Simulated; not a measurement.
Molecular dynamics of C2H5BTe (part 1 of 3)

The run: molecular dynamics of C2H5BTe, SMILES CC1B[Te]1. Method and program: RKS BLYP/def2-SVP.

The geometry comes from this level: PBE0-D4/def2-TZVP. Figures and captions count atoms from 1; the log counts them from 0 in places.

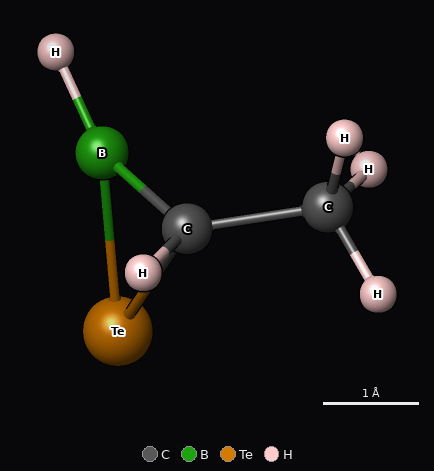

*The structure as given in the input (ball-and-stick view, seen at a tilt).*

Bond lengths as drawn: B–C 1.52 Å, B–H 1.18 Å, B–Te 2.09 Å, C–C 1.50 Å, C–H 1.09 to 1.10 Å and C–Te 2.25 Å.

**Input**
```yaml
crystal:
  periodic: [false, false, false]
  atoms:
    - {symbol: C, position_ang: [0.197077, 0.800381, -0.804059]}
    - {symbol: C, position_ang: [0.201456, -0.505134, -0.055475]}
    - {symbol: B, position_ang: [-0.172436, -0.640089, 1.410322]}
    - {symbol: Te, position_ang: [-1.788730, -1.474230, 0.374487]}
    - {symbol: H, position_ang: [-0.027039, 0.662538, -1.863678]}
    - {symbol: H, position_ang: [-0.529243, 1.500565, -0.388921]}
    - {symbol: H, position_ang: [1.190123, 1.259490, -0.728902]}
    - {symbol: H, position_ang: [0.861574, -1.258416, -0.481517]}
    - {symbol: H, position_ang: [0.155717, -0.391405, 2.520843]}
basis:
  gaussian: {orbitals: def2-SVP}
hamiltonian: {xc: {name: BLYP}}
md: {timestep: 2 fs, n_steps: 50, ensemble: nvt_langevin, temperature: 700, initial_velocities: maxwell_boltzmann, friction: 0.01, seed: 769}
```

Run on 2 threads of Intel Xeon, 15 GiB of memory available, shared host.

Command:
```bash
dft run in.yaml --threads 2 --pin off --events-out ev --progress --plain --max-ram 4352MiB
```

**The program's output**
```
Functional definition: BLYP
  name "BLYP"
  cite "Becke, Phys. Rev. A 38, 3098 (1988) doi:10.1103/PhysRevA.38.3098"
  cite "Lee, Yang & Parr, Phys. Rev. B 37, 785 (1988) doi:10.1103/PhysRevB.37.785"
  parameter beta = 0.0042
  parameter a = 0.04918
  parameter b = 0.132
  parameter c = 0.2533
  parameter d = 0.349
  exchange = b88_x(beta = beta)
  correlation = lyp_c(a = a, b = b, c = c, d = d)
1080 factors; their error is unknown
mean field evaluation 1: about -10096.6941 eV, gradient 8.6e1 eV
mean field evaluation 2: about -9968.0652 eV, gradient 2.0e2 eV
mean field evaluation 4: about -10118.2308 eV, gradient 1.6e1 eV
mean field evaluation 8: about -10119.0284 eV, gradient 1.1e-1 eV
mean field evaluation 16: about -10118.9961 eV, gradient 1.5e-3 eV
mean field -10118.99609136 eV, -371.8662474557 hartree, gradient 1.1e-5 eV, S^2 0.000000; 0 other end points of the search recorded, 0 dependent functions left out
the calculation of the forces begins
reference -10118.99639175 eV, -371.8662584946 hartree; 23, 23 occupied and 70, 70 virtual orbitals, 1080 factors
md step     0: t =     0.00 fs  T =   622.2 K  F+E_penalty+E_count = -10118.99609136 eV  E_kin = 0.723856 eV  (30 SCF iters)
these checks for a lower state are left out or cut short: starts, cluster_reference, orbital_swaps, neighbouring_geometries, increment
1080 factors; their error is unknown
mean field -10118.65950380 eV, -371.8538780911 hartree, gradient 1.0e-5 eV, S^2 0.000000; 0 other end points of the search recorded, 0 dependent functions left out
the calculation of the forces begins
reference -10118.65980480 eV, -371.8538891523 hartree; 23, 23 occupied and 70, 70 virtual orbitals, 1080 factors
md step     1: t =     2.00 fs  T =   402.1 K  F+E_penalty+E_count = -10118.65950380 eV  E_kin = 0.467827 eV  (31 SCF iters)
[... from here on the SCF iterations and repeated set-up lines of each step are left out, up to the last step ...]
md step     2: t =     4.00 fs  T =   404.0 K  F+E_penalty+E_count = -10118.70879847 eV  E_kin = 0.470030 eV  (32 SCF iters)
md step     3: t =     6.00 fs  T =   316.5 K  F+E_penalty+E_count = -10118.58886970 eV  E_kin = 0.368161 eV  (32 SCF iters)
md step     4: t =     8.00 fs  T =   218.7 K  F+E_penalty+E_count = -10118.44083453 eV  E_kin = 0.254448 eV  (32 SCF iters)
md step     5: t =    10.00 fs  T =   443.7 K  F+E_penalty+E_count = -10118.69095035 eV  E_kin = 0.516189 eV  (32 SCF iters)
md step     6: t =    12.00 fs  T =   371.3 K  F+E_penalty+E_count = -10118.65520335 eV  E_kin = 0.431907 eV  (32 SCF iters)
md step     7: t =    14.00 fs  T =   487.7 K  F+E_penalty+E_count = -10118.74218808 eV  E_kin = 0.567345 eV  (32 SCF iters)
md step     8: t =    16.00 fs  T =   565.4 K  F+E_penalty+E_count = -10118.80259485 eV  E_kin = 0.657725 eV  (32 SCF iters)
md step     9: t =    18.00 fs  T =   397.4 K  F+E_penalty+E_count = -10118.60153525 eV  E_kin = 0.462284 eV  (32 SCF iters)
md step    10: t =    20.00 fs  T =   434.3 K  F+E_penalty+E_count = -10118.68510269 eV  E_kin = 0.505255 eV  (32 SCF iters)
md step    11: t =    22.00 fs  T =   450.6 K  F+E_penalty+E_count = -10118.60143295 eV  E_kin = 0.524244 eV  (32 SCF iters)
md step    12: t =    24.00 fs  T =   357.2 K  F+E_penalty+E_count = -10118.47762659 eV  E_kin = 0.415497 eV  (32 SCF iters)
md step    13: t =    26.00 fs  T =   575.8 K  F+E_penalty+E_count = -10118.76003914 eV  E_kin = 0.669855 eV  (31 SCF iters)
md step    14: t =    28.00 fs  T =   487.5 K  F+E_penalty+E_count = -10118.46953497 eV  E_kin = 0.567128 eV  (32 SCF iters)
md step    15: t =    30.00 fs  T =   487.9 K  F+E_penalty+E_count = -10118.53908901 eV  E_kin = 0.567590 eV  (31 SCF iters)
md step    16: t =    32.00 fs  T =   619.8 K  F+E_penalty+E_count = -10118.68579228 eV  E_kin = 0.721040 eV  (32 SCF iters)
md step    17: t =    34.00 fs  T =   454.0 K  F+E_penalty+E_count = -10118.47841029 eV  E_kin = 0.528146 eV  (32 SCF iters)
md step    18: t =    36.00 fs  T =   478.5 K  F+E_penalty+E_count = -10118.57874660 eV  E_kin = 0.556696 eV  (30 SCF iters)
md step    19: t =    38.00 fs  T =   472.0 K  F+E_penalty+E_count = -10118.57203985 eV  E_kin = 0.549057 eV  (32 SCF iters)
md step    20: t =    40.00 fs  T =   374.2 K  F+E_penalty+E_count = -10118.43091234 eV  E_kin = 0.435379 eV  (32 SCF iters)
md step    21: t =    42.00 fs  T =   384.4 K  F+E_penalty+E_count = -10118.50552814 eV  E_kin = 0.447193 eV  (32 SCF iters)
md step    22: t =    44.00 fs  T =   444.1 K  F+E_penalty+E_count = -10118.47373029 eV  E_kin = 0.516667 eV  (32 SCF iters)
md step    23: t =    46.00 fs  T =   553.9 K  F+E_penalty+E_count = -10118.58479659 eV  E_kin = 0.644410 eV  (32 SCF iters)
md step    24: t =    48.00 fs  T =   614.3 K  F+E_penalty+E_count = -10118.70724136 eV  E_kin = 0.714635 eV  (30 SCF iters)
md step    25: t =    50.00 fs  T =   532.2 K  F+E_penalty+E_count = -10118.64805906 eV  E_kin = 0.619160 eV  (32 SCF iters)
md step    26: t =    52.00 fs  T =   536.9 K  F+E_penalty+E_count = -10118.67264605 eV  E_kin = 0.624638 eV  (31 SCF iters)
md step    27: t =    54.00 fs  T =   429.5 K  F+E_penalty+E_count = -10118.50376643 eV  E_kin = 0.499658 eV  (32 SCF iters)
md step    28: t =    56.00 fs  T =   384.7 K  F+E_penalty+E_count = -10118.45393448 eV  E_kin = 0.447565 eV  (32 SCF iters)
md step    29: t =    58.00 fs  T =   462.0 K  F+E_penalty+E_count = -10118.63028001 eV  E_kin = 0.537439 eV  (32 SCF iters)
md step    30: t =    60.00 fs  T =   363.8 K  F+E_penalty+E_count = -10118.51100930 eV  E_kin = 0.423276 eV  (32 SCF iters)
md step    31: t =    62.00 fs  T =   462.7 K  F+E_penalty+E_count = -10118.68768979 eV  E_kin = 0.538279 eV  (32 SCF iters)
md step    32: t =    64.00 fs  T =   514.7 K  F+E_penalty+E_count = -10118.71233481 eV  E_kin = 0.598726 eV  (32 SCF iters)
md step    33: t =    66.00 fs  T =   441.6 K  F+E_penalty+E_count = -10118.70838327 eV  E_kin = 0.513764 eV  (32 SCF iters)
md step    34: t =    68.00 fs  T =   404.2 K  F+E_penalty+E_count = -10118.65186308 eV  E_kin = 0.470245 eV  (32 SCF iters)
md step    35: t =    70.00 fs  T =   414.9 K  F+E_penalty+E_count = -10118.59647564 eV  E_kin = 0.482657 eV  (31 SCF iters)
md step    36: t =    72.00 fs  T =   369.4 K  F+E_penalty+E_count = -10118.56904155 eV  E_kin = 0.429689 eV  (31 SCF iters)
md step    37: t =    74.00 fs  T =   339.1 K  F+E_penalty+E_count = -10118.58652623 eV  E_kin = 0.394486 eV  (31 SCF iters)
md step    38: t =    76.00 fs  T =   522.9 K  F+E_penalty+E_count = -10118.74164661 eV  E_kin = 0.608309 eV  (32 SCF iters)
md step    39: t =    78.00 fs  T =   525.6 K  F+E_penalty+E_count = -10118.72637568 eV  E_kin = 0.611458 eV  (32 SCF iters)
md step    40: t =    80.00 fs  T =   474.4 K  F+E_penalty+E_count = -10118.54714638 eV  E_kin = 0.551903 eV  (31 SCF iters)
md step    41: t =    82.00 fs  T =   451.2 K  F+E_penalty+E_count = -10118.57749185 eV  E_kin = 0.524861 eV  (32 SCF iters)
md step    42: t =    84.00 fs  T =   390.0 K  F+E_penalty+E_count = -10118.50213748 eV  E_kin = 0.453753 eV  (32 SCF iters)
md step    43: t =    86.00 fs  T =   397.8 K  F+E_penalty+E_count = -10118.57715015 eV  E_kin = 0.462789 eV  (32 SCF iters)
md step    44: t =    88.00 fs  T =   568.4 K  F+E_penalty+E_count = -10118.83235636 eV  E_kin = 0.661209 eV  (32 SCF iters)
md step    45: t =    90.00 fs  T =   536.3 K  F+E_penalty+E_count = -10118.71358729 eV  E_kin = 0.623852 eV  (32 SCF iters)
md step    46: t =    92.00 fs  T =   563.0 K  F+E_penalty+E_count = -10118.76496707 eV  E_kin = 0.654947 eV  (32 SCF iters)
md step    47: t =    94.00 fs  T =   510.4 K  F+E_penalty+E_count = -10118.65185501 eV  E_kin = 0.593761 eV  (32 SCF iters)
md step    48: t =    96.00 fs  T =   459.2 K  F+E_penalty+E_count = -10118.58411814 eV  E_kin = 0.534215 eV  (32 SCF iters)
md step    49: t =    98.00 fs  T =   597.5 K  F+E_penalty+E_count = -10118.72643956 eV  E_kin = 0.695144 eV  (32 SCF iters)
these checks for a lower state are left out or cut short: starts, cluster_reference, orbital_swaps, neighbouring_geometries, increment
1080 factors; their error is unknown
mean field -10118.77581442 eV, -371.8581524275 hartree, gradient 1.2e-5 eV, S^2 0.000000; 0 other end points of the search recorded, 0 dependent functions left out
the calculation of the forces begins
reference -10118.77612300 eV, -371.8581637675 hartree; 23, 23 occupied and 70, 70 virtual orbitals, 1080 factors
1080 factors; their error is unknown
mean field evaluation 416: about -9958.5354 eV, gradient 2.0e2 eV
mean field -10118.77581442 eV, -371.8581524275 hartree, gradient 1.7e-5 eV, S^2 0.000000; 1 other end points of the search recorded, 0 dependent functions left out
the calculation of the forces begins
reference -10118.77612300 eV, -371.8581637675 hartree; 23, 23 occupied and 70, 70 virtual orbitals, 1080 factors
md step    50: t =   100.00 fs  T =   608.9 K  F+E_penalty+E_count = -10118.77581442 eV  E_kin = 0.708405 eV  (31 SCF iters)
```

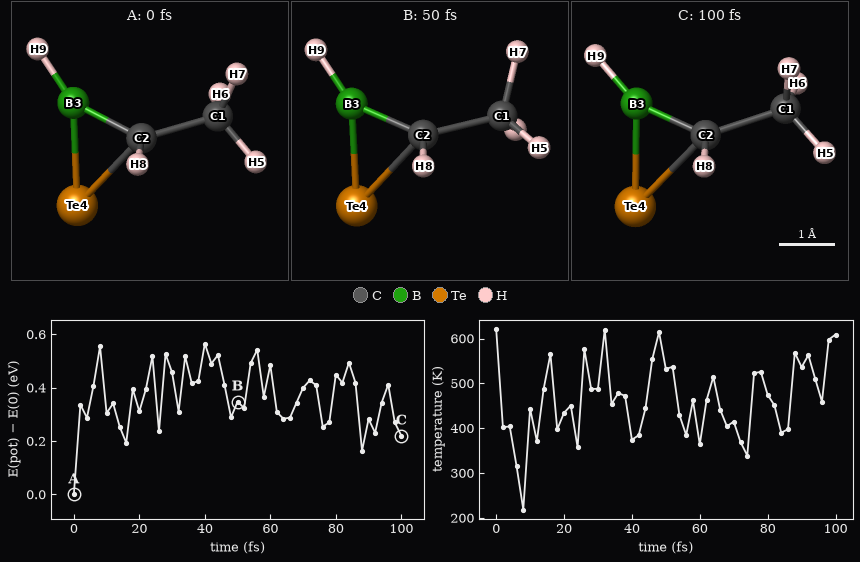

*Frames of the molecular dynamics (ball-and-stick, seen on its broad side) above the curves, on which the letters mark them.*

The trajectory kept here has 51 frames over 100 fs. The temperature starts at 622 K, ranges from 219 to 622 K and averages 472 K over the second half. The potential energy ends 0.220 eV above its first value. After an unweighted best fit of the last frame on the first, the root-mean-square displacement is 0.15 Å, and Te4 has moved furthest (0.29 Å).

```
Total energy: -10118.77612300 eV, -371.8581637675 hartree
Atom 0 at     0.827611     0.447134    -0.735424 Å, force    -0.670487    -2.671273     0.411089 eV/Å
Atom 1 at     0.376718    -0.576014     0.367182 Å, force    -0.224621     0.934273    -0.971843 eV/Å
Atom 2 at    -0.416980    -0.262880     1.610949 Å, force    -0.425896    -0.051915     0.254435 eV/Å
Atom 3 at    -1.848140    -1.418218     0.572520 Å, force    -0.223935    -0.260793    -0.483233 eV/Å
Atom 4 at     1.069246    -0.101326    -1.672236 Å, force    -0.222736     0.312588    -0.019997 eV/Å
Atom 5 at     0.228982     1.319493    -0.888748 Å, force    -0.973469     0.817115    -0.172187 eV/Å
Atom 6 at     1.741485     0.743512    -0.300267 Å, force     2.010104     0.939398     0.476728 eV/Å
Atom 7 at     0.993532    -1.471368     0.317324 Å, force     0.312370    -0.401657     0.130491 eV/Å
Atom 8 at    -0.622541     0.317482     2.621390 Å, force     0.418670     0.382265     0.374517 eV/Å
Dipole moment:     0.316025     0.108435    -0.122633 e Å
```

**Trajectory as extended XYZ (Å, eV, eV/Å), 51 frames, from step=0 to step=50**
```
9
Properties=species:S:1:pos:R:3:forces:R:3 step=0 time_fs=0.0 energy=-10118.99609 temperature=622.2
C     0.1971    0.8004   -0.8041    0.0225  -0.0550   0.0049
C     0.2015   -0.5051   -0.0555    0.3210   0.2291   0.0544
B    -0.1724   -0.6401    1.4103    0.1787   0.0499   0.2343
Te   -1.7887   -1.4742    0.3745   -1.1113  -0.5857  -0.0663
H    -0.0270    0.6625   -1.8637   -0.0943  -0.0205  -0.5789
H    -0.5292    1.5006   -0.3889   -0.3420   0.3973   0.1788
H     1.1901    1.2595   -0.7289    0.4975   0.2627   0.0088
H     0.8616   -1.2584   -0.4815    0.4012  -0.3653  -0.2482
H     0.1557   -0.3914    2.5208    0.1266   0.0875   0.4121
9
Properties=species:S:1:pos:R:3:forces:R:3 step=1 time_fs=2.0 energy=-10118.65950 temperature=402.1
C     0.2213    0.7736   -0.8076   -4.9165   0.1943  -0.5901
C     0.1923   -0.4957   -0.0413    1.4986  -1.4079  -0.8415
B    -0.1783   -0.6250    1.4018    0.1999  -0.0089   1.4583
Te   -1.7883   -1.4731    0.3738   -1.3150  -0.5706  -0.0820
H    -0.0045    0.6739   -1.9009    0.0354  -0.0970   0.3377
H    -0.5770    1.5106   -0.3650    0.9643  -0.9822  -0.7352
H     1.0894    1.2820   -0.7223    3.8896   1.8514   0.4173
H     0.8550   -1.3428   -0.4237   -0.3412   0.9432   0.1408
H     0.1640   -0.4427    2.5439   -0.0151   0.0778  -0.1051
9
Properties=species:S:1:pos:R:3:forces:R:3 step=2 time_fs=4.0 energy=-10118.70880 temperature=404.0
C     0.2281    0.7468   -0.8115   -1.7858   2.7081  -0.7326
C     0.1882   -0.4911   -0.0299    1.7051  -1.8363  -0.9605
B    -0.1852   -0.6123    1.3976    0.2404  -0.0751   2.5055
Te   -1.7876   -1.4722    0.3735   -1.5186  -0.5851  -0.0866
H     0.0277    0.6881   -1.9262    0.1045  -0.2504   0.7321
H    -0.5811    1.4704   -0.3651    0.9218  -0.9134  -0.8363
H     1.1376    1.3570   -0.6949    0.6493  -0.1997   0.1228
H     0.8302   -1.3777   -0.3447   -0.1421   1.0346  -0.1184
H     0.1784   -0.4968    2.5684   -0.1744   0.1173  -0.6259
9
Properties=species:S:1:pos:R:3:forces:R:3 step=3 time_fs=6.0 energy=-10118.58887 temperature=316.5
C     0.2278    0.7284   -0.8157    1.3594   3.0016  -0.7488
C     0.1893   -0.4953   -0.0211    1.0434  -0.9380  -0.5133
B    -0.1914   -0.5997    1.4021    0.1485  -0.1593   2.7094
Te   -1.7872   -1.4719    0.3737   -1.6250  -0.5776  -0.0641
H     0.0688    0.6861   -1.9266    0.0853  -0.3436   0.4637
H    -0.5434    1.3913   -0.3929   -0.3401   0.3189  -0.2462
H     1.2037    1.4103   -0.6556   -1.2645  -1.4921  -0.2129
H     0.7916   -1.3723   -0.2574    0.7941  -0.0229  -0.7182
H     0.1840   -0.5414    2.5759   -0.2011   0.2131  -0.6695
9
Properties=species:S:1:pos:R:3:forces:R:3 step=4 time_fs=8.0 energy=-10118.44083 temperature=218.7
C     0.2289    0.7223   -0.8217    3.2091   1.5191  -0.0936
C     0.1951   -0.5060   -0.0112    0.1223   0.4861  -0.1456
B    -0.1981   -0.5883    1.4157   -0.0866  -0.2416   1.8398
Te   -1.7873   -1.4718    0.3741   -1.5928  -0.5394  -0.0235
H     0.1176    0.6673   -1.9033   -0.0423  -0.3936  -0.5880
H    -0.5272    1.3303   -0.4294   -1.7713   1.5904   0.4519
H     1.2156    1.4048   -0.6214   -1.5102  -1.5157  -0.3427
H     0.7750   -1.3627   -0.1955    1.6928  -1.2009  -1.1216
H     0.1811   -0.5676    2.5551   -0.0208   0.2957   0.0231
9
Properties=species:S:1:pos:R:3:forces:R:3 step=5 time_fs=10.0 energy=-10118.69095 temperature=443.7
C     0.2386    0.7224   -0.8263    0.8585   1.3470   1.4116
C     0.2018   -0.5181    0.0017    0.4863   0.0000  -0.2641
B    -0.2064   -0.5797    1.4366   -0.3659  -0.3608   0.2686
Te   -1.7873   -1.4711    0.3744   -1.4547  -0.4897   0.0273
H     0.1725    0.6256   -1.8897   -0.1536  -0.3560  -1.2698
H    -0.5901    1.3426   -0.4478   -0.2086   0.3503  -0.3430
H     1.1690    1.3463   -0.5972   -0.4574  -0.5883  -0.1797
H     0.8205   -1.3863   -0.1800    0.9856  -0.2336  -0.8286
H     0.1790   -0.5788    2.5264    0.3099   0.3311   1.1778
9
Properties=species:S:1:pos:R:3:forces:R:3 step=6 time_fs=12.0 energy=-10118.65520 temperature=371.3
C     0.2486    0.7266   -0.8245   -3.1712  -0.4039   0.0544
C     0.2088   -0.5303    0.0144    1.0376  -0.6955  -0.4060
B    -0.2187   -0.5729    1.4600   -0.2752  -0.4871  -0.4947
Te   -1.7871   -1.4703    0.3749   -1.3001  -0.4504   0.0696
H     0.2220    0.5631   -1.9184   -0.1275  -0.0217  -0.0158
H    -0.6615    1.3736   -0.4823    1.2071  -0.6815  -0.8020
H     1.1019    1.2668   -0.5787    2.3305   1.4670   0.5118
H     0.8891   -1.4086   -0.2002   -0.0550   0.9366  -0.3494
H     0.1874   -0.5842    2.5338    0.3537   0.3364   1.4322
```

The run behind this (9 atoms in its input) needed 58 s of wall time on 2 threads of Intel Xeon Platinum 8488C. The machine was shared with other jobs. The program was a development build.
